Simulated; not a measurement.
# Reflectivity of HfO₂

HfO₂ (space group P2₁/c, No. 14), with a = 5.118 Å, b = 5.186 Å, c = 5.284 Å and β = 99.4°. The response was computed with PBE, from independent transitions between the bands, on a mesh of 4 × 4 × 4 k-points, with Gaussian lines of 0.25 eV full width. The curve follows from the dielectric function for the field along x.

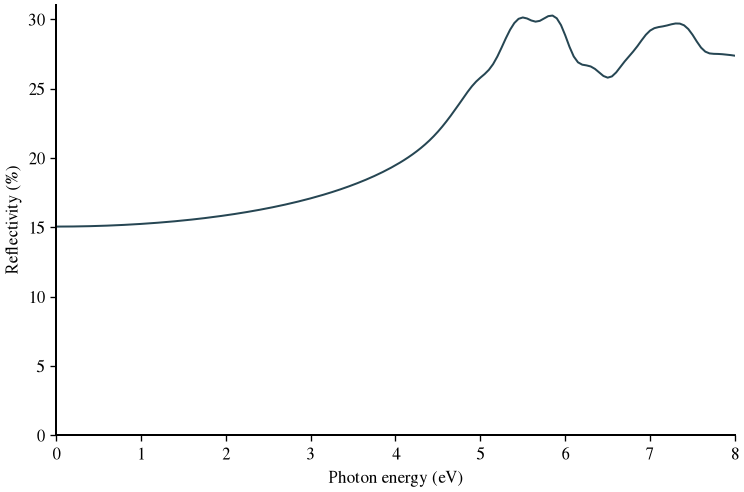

At normal incidence a surface in air reflects 15.9 % of light of 2.0 eV.

Small bumps, above all near the onset, can be left over from the k-mesh. Excitons, which would raise the index near the gap, are left out. Local fields are left out too. PBE as a rule gives too small a gap, and with it too large a refractive index. Spin–orbit coupling, sizeable for Hf, isn't included.

Measured cost: 2.2 min on 4 threads of Arm Neoverse V2, shared host (SCF and optical response, PBE, HfO2, 12 atoms, k-mesh 5×5×5, cutoff 420 eV, dense mesh 4×4×4).
